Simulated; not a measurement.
Field-gradient calculation of Mg$_{27}$ClO$_{26}$ (part 1 of 4)

Mg$_{27}$ClO$_{26}$ (defect cell, 54 atoms in the cell), computed with DFT, PBE, plane waves, PAW, spin-polarised.

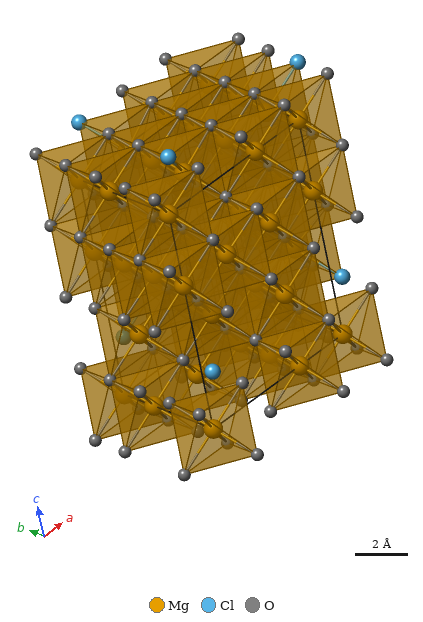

Fig. 1: The structure (polyhedral view of the cell of the calculation, seen slightly off an axis; polyhedra are completed across the faces of the cell). An atom can appear more than once, as a periodic image.

The input
```yaml
crystal:
  lattice:
    - [0.0, 6.3255, 6.3255]
    - [6.3255, 0.0, 6.3255]
    - [6.3255, 6.3255, 0.0]
  atoms:
    - { symbol: Mg, position: [-0.0001676247, -0.0001676247, -0.0001676247] }
    - { symbol: Mg, position: [-0.0161663839, -0.0161663839, 0.3496612629] }
    - { symbol: Mg, position: [-0.0001390088, -0.0001390088, 0.6674953403] }
    - { symbol: Mg, position: [-0.0161663839, 0.3496612629, -0.0161663839] }
    - { symbol: Mg, position: [-0.016211878, 0.3497113581, 0.3497113581] }
    - { symbol: Mg, position: [0.0008265265, 0.3327212659, 0.6667605291] }
    - { symbol: Mg, position: [-0.0001390088, 0.6674953403, -0.0001390088] }
    - { symbol: Mg, position: [0.0008265265, 0.6667605291, 0.3327212659] }
    - { symbol: Mg, position: [0.0008217636, 0.6667730161, 0.6667730161] }
    - { symbol: Mg, position: [0.3496612629, -0.0161663839, -0.0161663839] }
    - { symbol: Mg, position: [0.3497113581, -0.016211878, 0.3497113581] }
    - { symbol: Mg, position: [0.3327212659, 0.0008265265, 0.6667605291] }
    - { symbol: Mg, position: [0.3497113581, 0.3497113581, -0.016211878] }
    - { symbol: Mg, position: [0.3336668378, 0.3336668378, 0.3336668378] }
    - { symbol: Mg, position: [0.3336922058, 0.3336922058, 0.6660033542] }
    - { symbol: Mg, position: [0.3327212659, 0.6667605291, 0.0008265265] }
    - { symbol: Mg, position: [0.3336922058, 0.6660033542, 0.3336922058] }
    - { symbol: Mg, position: [0.3327162278, 0.6667741959, 0.6667741959] }
    - { symbol: Mg, position: [0.6674953403, -0.0001390088, -0.0001390088] }
    - { symbol: Mg, position: [0.6667605291, 0.0008265265, 0.3327212659] }
    - { symbol: Mg, position: [0.6667730161, 0.0008217636, 0.6667730161] }
    - { symbol: Mg, position: [0.6667605291, 0.3327212659, 0.0008265265] }
    - { symbol: Mg, position: [0.6660033542, 0.3336922058, 0.3336922058] }
    - { symbol: Mg, position: [0.6667741959, 0.3327162278, 0.6667741959] }
    - { symbol: Mg, position: [0.6667730161, 0.6667730161, 0.0008217636] }
    - { symbol: Mg, position: [0.6667741959, 0.6667741959, 0.3327162278] }
    - { symbol: Mg, position: [0.6667688645, 0.6667688645, 0.6667688645] }
    - { symbol: Cl, position: [0.1667703999, 0.1667703999, 0.1667703999], spin: 1.0 }
    - { symbol: O, position: [0.1667692243, 0.1667692243, 0.4996921684] }
    - { symbol: O, position: [0.1667671562, 0.1667671562, 0.8338596205] }
    - { symbol: O, position: [0.1667692243, 0.4996921684, 0.1667692243] }
    - { symbol: O, position: [0.166007562, 0.500356307, 0.500356307] }
    - { symbol: O, position: [0.1667781667, 0.4996841931, 0.8338517354] }
    - { symbol: O, position: [0.1667671562, 0.8338596205, 0.1667671562] }
    - { symbol: O, position: [0.1667781667, 0.8338517354, 0.4996841931] }
    - { symbol: O, position: [0.1675374882, 0.833178459, 0.833178459] }
    - { symbol: O, position: [0.4996921684, 0.1667692243, 0.1667692243] }
    - { symbol: O, position: [0.500356307, 0.166007562, 0.500356307] }
    - { symbol: O, position: [0.4996841931, 0.1667781667, 0.8338517354] }
    - { symbol: O, position: [0.500356307, 0.500356307, 0.166007562] }
    - { symbol: O, position: [0.5003618686, 0.5003618686, 0.5003618686] }
    - { symbol: O, position: [0.503489356, 0.503489356, 0.8300561373] }
    - { symbol: O, position: [0.4996841931, 0.8338517354, 0.1667781667] }
    - { symbol: O, position: [0.503489356, 0.8300561373, 0.503489356] }
    - { symbol: O, position: [0.5034862382, 0.8300556274, 0.8300556274] }
    - { symbol: O, position: [0.8338596205, 0.1667671562, 0.1667671562] }
    - { symbol: O, position: [0.8338517354, 0.1667781667, 0.4996841931] }
    - { symbol: O, position: [0.833178459, 0.1675374882, 0.833178459] }
    - { symbol: O, position: [0.8338517354, 0.4996841931, 0.1667781667] }
    - { symbol: O, position: [0.8300561373, 0.503489356, 0.503489356] }
    - { symbol: O, position: [0.8300556274, 0.5034862382, 0.8300556274] }
    - { symbol: O, position: [0.833178459, 0.833178459, 0.1675374882] }
    - { symbol: O, position: [0.8300556274, 0.8300556274, 0.5034862382] }
    - { symbol: O, position: [0.8331829163, 0.8331829163, 0.8331829163] }
magnetization:
  spin_polarized: true
kpoints:
  mp_grid: { grid: [3, 3, 3] }
scf:
  occupations: { method: fermi_dirac, width: 0.01 }
  lower_state_search: "off"
hamiltonian:
  xc: pbe
  pseudopotentials: { kind: paw }
output:
  forces: true
  stress: true
  populations: true
  efg:
    quadrupole_moments_barn: { Mg: 0.1994, Cl: -0.08112, O: -0.02558 }
    contact_densities: true
```

Run on 4 threads of Arm Neoverse V2, 24 GiB of memory available, shared host.

Run as:
```bash
dft run input.yaml --threads 4 --pin off --max-ram 10240MiB --backend cpu --events-out ev --progress --plain --runs-dir out
```

Log
```
Engine: dft, aarch64-unknown-linux-gnu
Pseudopotentials: kind: paw
Pseudopotential: Mg, paw, valence charge 10, recommended cutoff 420 eV (normal), Mg.paw
Pseudopotential: Cl, paw, valence charge 7, recommended cutoff 420 eV (normal), Cl.paw
Pseudopotential: O, paw, valence charge 6, recommended cutoff 420 eV (normal), O.paw
Functional definition: PBE
  parameter kappa = 0.804
  parameter beta = 0.06672455060314922
  exchange = pbe_x(kappa = kappa, mu = beta*pi^2/3)
  correlation = pbe_c(beta = beta)
Crystal: 54 atoms, lattice volume = 506.191 Å³
Basis set: ecut = 420 eV, 9841 PW (Γ), exchange–correlation on 120×120×120 points (8 copies of the dense FFT grid, shifted against one another)
Bands: 271, of which v1, the nominal top of the filled ones, is band 217 counted from 1 (216 counted from 0)
Symmetry: 6 space group operations
Space group: R3m (ITA 160), of the structure as read, at distance tolerance 8.0e-5 Å
Magnetic group: BNS 160.65 (UNI 1295), of the structure as read, at distance tolerance 8.0e-5 Å
k-points: 6 of 27 (time reversal used)
Non-local potential: Mg, projectors of the file, l = 0: 3, l = 1: 2, l = 2: 1
Non-local potential: Cl, projectors of the file, l = 0: 2, l = 1: 2, l = 2: 2
Non-local potential: O, projectors of the file, l = 0: 2, l = 1: 2, l = 2: 1
PAW form: soft (Blöchl's): semilocal exchange-correlation on the pseudo side does not see the compensation charge
PAW one-centre angular grid: Mg, 110 points (default); XC on 64 Gauss nodes
PAW one-centre angular grid: Cl, 110 points (default); XC on 64 Gauss nodes
PAW one-centre angular grid: O, 110 points (default); XC on 64 Gauss nodes
Initial density: superposition of atomic densities (chi_scale 0.1, normalization cell, long waves kept (reshape's long-wave potential 0.04 eV rms))
Starting moments: Σ|m| = 1 μB on 1 of 54 sites
Initial wavefunctions: pseudopotential atomic-orbital guess
Functional: x = pbe(κ = 0.804, μ = 0.2195149727645171), c = pbe(β = 0.06672455060314922)
SCF iter   1: F=—  HF=-67850.504659 eV  |F-HF|=—  |Δ(HF+E_count)|=         —  Δρ=3.75e-2 (↑3.75e-2 ↓3.57e-2)  dr2=1.68e1  dr2_m=2.36e-1  M=0.035 μB ∫|m|=0.131 μB  β_m=0.30  ethr=3.10e-3  ⟨swp⟩=6.0  Hψ=13927  notcnv=0  defer=81
preconditioner: auto → Resta (q_TF=auto, 2.658 Å⁻¹)  ε∞=3.4  [insulator: Δε(μ)=0.660 eV  Ē_g=15.652 eV  σ=0.010 eV  W_gap=0.67  n_scr=168 (ndim 8)  ℏωp=24.3 eV  f_vac=0.000  D(μ)=8.05/eV (n_scr^D=50)  ε∞_Penn≈3.4]
spin=Collinear: Resta preconditioning applied to the charge; magnetization (m = ρ↑ − ρ↓) channel mixes plain (no charge-response kernel on spin).
SCF iter   2: F=—  HF=-67848.553186 eV  |F-HF|=—  |Δ(HF+E_count)|=    1.95e0  Δρ=2.62e-2 (↑2.62e-2 ↓2.52e-2)  dr2=8.55e0  dr2_m=1.25e-1  M=0.028 μB ∫|m|=0.095 μB  β_m=0.30  ethr=3.10e-3  ⟨swp⟩=2.0  Hψ=3822  notcnv=0  defer=566
SCF iter   3: F=—  HF=-67848.111296 eV  |F-HF|=—  |Δ(HF+E_count)|=   4.42e-1  Δρ=7.35e-3 (↑6.26e-3 ↓7.35e-3)  dr2=3.33e-1  dr2_m=6.44e-2  M=0.026 μB ∫|m|=0.070 μB  β_m=0.30  ethr=1.98e-3  ⟨swp⟩=3.6  Hψ=6680  notcnv=0  defer=574
SCF iter   4: F=—  HF=-67848.104722 eV  |F-HF|=—  |Δ(HF+E_count)|=   6.57e-3  Δρ=4.08e-3 (↑3.20e-3 ↓4.08e-3)  dr2=6.29e-2  dr2_m=3.38e-2  M=0.020 μB ∫|m|=0.053 μB  β_m=0.30  ethr=7.70e-5  ⟨swp⟩=3.3  Hψ=6284  notcnv=0  defer=582
SCF iter   5: F=—  HF=-67848.127413 eV  |F-HF|=—  |Δ(HF+E_count)|=   2.27e-2  Δρ=2.12e-3 (↑2.03e-3 ↓2.12e-3)  dr2=4.75e-3  dr2_m=1.76e-2  M=0.016 μB ∫|m|=0.041 μB  β_m=0.30  ethr=1.45e-5  ⟨swp⟩=2.8  Hψ=5362  notcnv=0  defer=582
SCF iter   6: F=—  HF=-67848.135401 eV  |F-HF|=—  |Δ(HF+E_count)|=   7.99e-3  Δρ=1.47e-3 (↑1.47e-3 ↓1.43e-3)  dr2=8.97e-4  dr2_m=9.22e-3  M=0.012 μB ∫|m|=0.032 μB  β_m=0.30  ethr=1.10e-6  ⟨swp⟩=2.4  Hψ=5360  notcnv=0  defer=582
SCF iter   7: F=—  HF=-67848.139702 eV  |F-HF|=—  |Δ(HF+E_count)|=   4.30e-3  Δρ=1.06e-3 (↑1.06e-3 ↓9.86e-4)  dr2=1.18e-4  dr2_m=4.83e-3  M=0.010 μB ∫|m|=0.024 μB  β_m=0.30  ethr=2.07e-7  ⟨swp⟩=2.4  Hψ=5358  notcnv=0  defer=582
Mixer restart at iter 7: flushing history
spin-set hold released at iteration 7 (site moments contracting): the magnetisation degrees of freedom join the quasi-Newton model from the next iteration; the mixer history was flushed
SCF iter   8: F=—  HF=-67848.141437 eV  |F-HF|=—  |Δ(HF+E_count)|=   1.74e-3  Δρ=7.65e-4 (↑7.65e-4 ↓7.19e-4)  dr2=5.46e-5  dr2_m=2.54e-3  M=0.008 μB ∫|m|=0.019 μB  β_m=0.65  ethr=2.73e-8  ⟨swp⟩=2.5  Hψ=3992  notcnv=0  defer=582
SCF iter   9: F=—  HF=-67848.142373 eV  |F-HF|=—  |Δ(HF+E_count)|=   9.36e-4  Δρ=2.56e-5 (↑2.00e-5 ↓2.56e-5)  dr2=1.72e-6  dr2_m=1.98e-6  M=0.001 μB ∫|m|=0.003 μB  β_m=0.74  ethr=1.26e-8  ⟨swp⟩=3.2  Hψ=5414  notcnv=0  defer=582
SCF iter  10: F=—  HF=-67848.140900 eV  |F-HF|=—  |Δ(HF+E_count)|=   1.47e-3  Δρ=1.03e-5 (↑8.20e-6 ↓1.03e-5)  dr2=5.38e-7  dr2_m=2.38e-7  M=0.001 μB ∫|m|=0.001 μB  β_m=0.83  ethr=3.97e-10  ⟨swp⟩=3.0  Hψ=5441  notcnv=0  defer=582
SCF iter  11: F=—  HF=-67848.140900 eV  |F-HF|=—  |Δ(HF+E_count)|=   7.40e-7  Δρ=4.63e-6 (↑4.63e-6 ↓4.24e-6)  dr2=2.32e-7  dr2_m=1.52e-8  M=0.000 μB ∫|m|=0.000 μB  β_m=0.75  ethr=1.24e-10  ⟨swp⟩=2.0  Hψ=3974  notcnv=0  defer=582
iter 12 did not close the SCF: its close was put off for a magnetic moment that had not settled (scf_convergence_deferred on its scf_iter line)
SCF iter  12: F=-67848.140901 eV  HF=-67848.140901 eV  |F-HF|=7.42e-10  |Δ(HF+E_count)|=   3.89e-9  Δρ=5.80e-7 (↑5.80e-7 ↓5.73e-7)  dr2=4.42e-9  dr2_m=6.68e-10  M=0.000 μB ∫|m|=0.000 μB  β_m=0.82  ethr=2.31e-11  ⟨swp⟩=10.8  Hψ=17682  notcnv=0
SCF iter  13: F=-67848.140901 eV  HF=-67848.140901 eV  |F-HF|=4.22e-10  |Δ(HF+E_count)|=   3.14e-9  Δρ=3.44e-7 (↑3.44e-7 ↓2.89e-7)  dr2=1.26e-9  dr2_m=1.19e-10  M=0.000 μB ∫|m|=0.000 μB  ethr=1.02e-12  ⟨swp⟩=1.0  Hψ=8331  notcnv=0
WARN: the starting moments were not kept: the SCF closed with an absolute magnetisation of 7.2e-5 μB, where they sum to 1 μB in size (1 site). That is at most 0.1 of that sum. Measured as dr2_m measures the in/out step, that magnetisation stands 3.6e-11 eV from none, at or under the dr2_threshold of 1.0e-7 eV: it is no larger than a step whose dr2_m would equal this threshold. The system may hold no moment; this SCF shows only that its start led to no more than that. To try another start: raise the starting moments (crystal.atoms[].spin, magnetization.per_species, magnetization.initial_magnetization, or on a non-collinear deck that types none of these the spinor_matrix: blocks that start its atoms; where the total moment is fixed, keep their sum and leave initial_magnetization as it is; typed ones take the place of any that the run laid by itself, positive ones on a crystal's lanthanoids without a Hubbard term where scf.initial_density.shell_occupations: [] is typed) or, if the notice of its spin-set hold's release reads "site moments contracting" or "site moments show no strong build", lengthen the hold (scf.mixing.spin_hold: { on: { confirm: 4 } }). Each may lead to a state that holds a moment. A second SCF, from the converged charge density, with the starting moments and any scf.initial_density.shell_occupations laid on it anew, would have followed, and was not run: the deck does not ask for one (magnetization.retry_lost_moments is false, the default). To let it run, set magnetization.retry_lost_moments: true and run the deck again, where that key's refused combinations let it; where memory then withholds it, that run's warning says so.
SCF 1 converged in 13 iterations: F = -67848.140901 eV  dr2 = 1.26e-9
  greatest PAW one-centre occupation: 1.000 electrons in one spin orbital (limit 2), on the Mg atom at site 26 (counted from 0), in its partial waves of l = 0
```

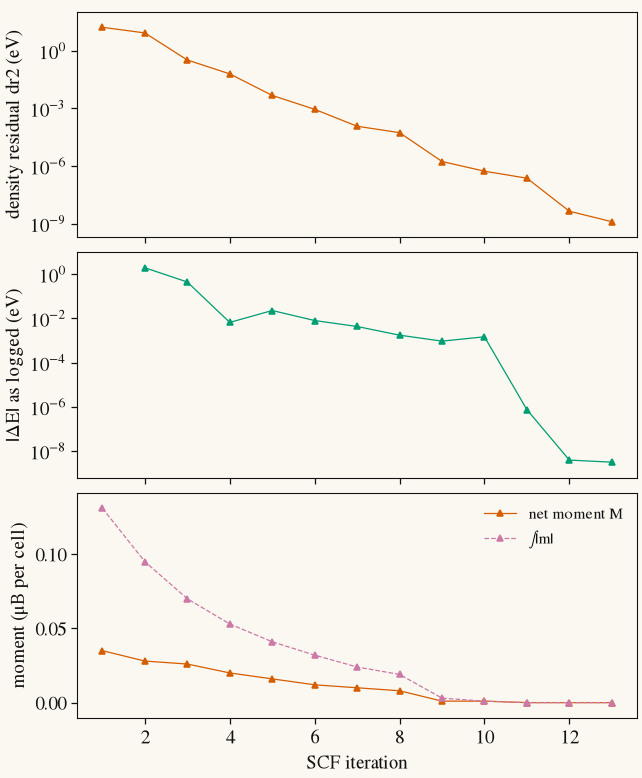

Fig. 2: Convergence of the self-consistent field: density residual dr2, size of the energy change and magnetic moment against the SCF iteration. The residual falls at every step. The net moment stays at 0.0 μB per cell, and ∫|m| falls to zero.

```
SCF converged after 13 iterations
Magnetization: 0.0001 μB (216.5000 up, 216.5000 down)
Absolute magnetization: 0.0001 μB (∫|ρ↑−ρ↓|, with the PAW one-centre terms)
Spin contamination: 0.0000 ħ² per cell (⟨S²⟩ above its minimum at these occupations)
Per-site moments (μB) at R_I (Å): [(4.1329816428467897e-7, 0.8696983621899529), (2.841871953743819e-7, 0.802496219435737), (4.134438358082043e-7, 0.8698234635012547), (2.841871953426889e-7, 0.802496219435737), (2.8418334671933946e-7, 0.8024962666782697), (4.1568422104714706e-7, 0.8684183915631501), (4.1344383587566697e-7, 0.8698234635012547), (4.156842211715646e-7, 0.8684183915631501), (4.1567919060246304e-7, 0.8684281451476349), (2.841871952668099e-7, 0.802496219435737), (2.8418334661681115e-7, 0.8024962666782697), (4.1568422084066356e-7, 0.8684183915631501), (2.841833468552263e-7, 0.8024962666782697), (4.135969921972659e-7, 0.8698826070832507), (4.133793628291794e-7, 0.8697600896081646), (4.1568422117570967e-7, 0.8684183915631501), (4.1337936277734906e-7, 0.8697600896081646), (4.156213947797199e-7, 0.8683986622501296), (4.1344383568107364e-7, 0.8698234635012547), (4.1568422092212685e-7, 0.8684183915631501), (4.156791903832767e-7, 0.8684281451476349), (4.15684221075533e-7, 0.8684183915631501), (4.133793626625998e-7, 0.8697600896081646), (4.1562139463566846e-7, 0.8683986622501296), (4.1567919034787924e-7, 0.8684281451476349), (4.156213946037453e-7, 0.8683986622501296), (2.646808688877603e-7, 0.8520802385705017), (-1.3523185051640538e-6, 0.9546624814282673), (-1.748598906437948e-7, 0.8689446931949151), (-1.7436987494999775e-7, 0.8689952730560269), (-1.7485989062500781e-7, 0.8689446931949151), (2.704358185246172e-8, 0.8684183915631501), (-1.7445469817581987e-7, 0.8689648071141373), (-1.743698750435811e-7, 0.8689952730560269), (-1.7445469833101296e-7, 0.8689648071141373), (2.774383475587656e-8, 0.8683986622501296), (-1.7485989061860864e-7, 0.8689446931949151), (2.70435818910736e-8, 0.8684183915631501), (-1.7445469813433045e-7, 0.8689648071141373), (2.7043581878528606e-8, 0.8684183915631501), (2.8261234794525774e-8, 0.8684408951732072), (8.050534464240655e-8, 0.8024962666782697), (-1.7445469824490666e-7, 0.8689648071141373), (8.050534452525872e-8, 0.8024962666782697), (8.082203602905322e-8, 0.802496219435737), (-1.7436987490302298e-7, 0.8689952730560269), (-1.7445469815033125e-7, 0.8689648071141373), (2.77438349517574e-8, 0.8683986622501296), (-1.7445469822660633e-7, 0.8689648071141373), (8.050534452152259e-8, 0.8024962666782697), (8.082203604134998e-8, 0.802496219435737), (2.7743834784499757e-8, 0.8683986622501296), (8.082203598634914e-8, 0.802496219435737), (2.7857174873548065e-8, 0.8684281451476349)]
Free energy (F): -67848.140901 eV
Harris-Foulkes:  -67848.140901 eV  (|F-HF|=4.22e-10)
Internal energy: -67848.138401 eV  (E = F + TS)
E sigma→0 (E₀):  -67848.139651 eV
Entropy (-TS):   -0.002499 eV (-0.046 meV/atom)
Fermi energy:    14.115197 eV
--- Per-component energies (eV) ---
  E_band       = -7806.194666
  E_kinetic    = 6913.167472
  E_local      = -43220.750959  (includes V_loc(G=0)·N_el)
  E_nonlocal   = 3840.073400
  E_hartree    = 14994.600158
  E_xc         = -2883.835884
  E_vxc        = -3681.459045  (∫ρ·V_xc dr)
  E_paw        = -12651.382795  (= ΣΔE_a)
  E_vpaw       = -1646.489027  (= ΣTr[D̂ρ^β])
  E_aug_tail   = 0.065277  (compensation charges beyond the density's cutoff)
  E_ewald      = -34840.075070
  E_smearing   = -0.002499  (= −TS)
  E_closure    = 0.000000  (closes the sum)
  Σ components = -67848.140901   (vs F -67848.140901, Δ=0.00e0)
```

Time and hardware: the run behind this (54 atoms in its input) needed 2 min (wall time) on 4 threads of Arm Neoverse V2. The machine was shared, and the program was a development build.
